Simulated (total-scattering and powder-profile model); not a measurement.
# G(r) of Mg₉Si₅ with X-rays and with neutrons

Mg₉Si₅ in the hexagonal space group P6₃/m, a = 7.135 Å and c = 12.294 Å (computed by DFT). Both functions were computed from this structure, cut at Q = 24 Å⁻¹.

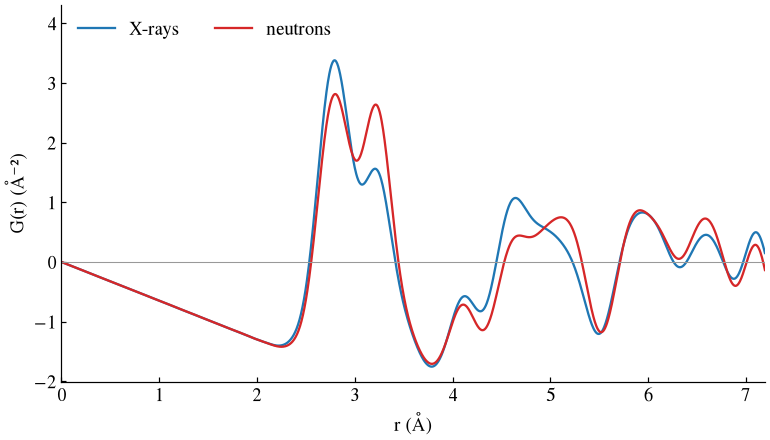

Every pair of atoms contributes at the same distance to both curves, but not with the same weight, since it counts by the product of what both atoms scatter. Si–Si pairs, nearest at 2.47 Å, have a weight of 1.21 with X-rays and 0.71 with neutrons (1 would be a pair of average scatterers). X-rays weigh atoms by their electrons (Si 14 and Mg 12), neutrons by nuclear scattering lengths (Si 4.1 fm and Mg 5.4 fm). The structure is taken as given: this run doesn't tell whether it is the form that the compound takes at room conditions.
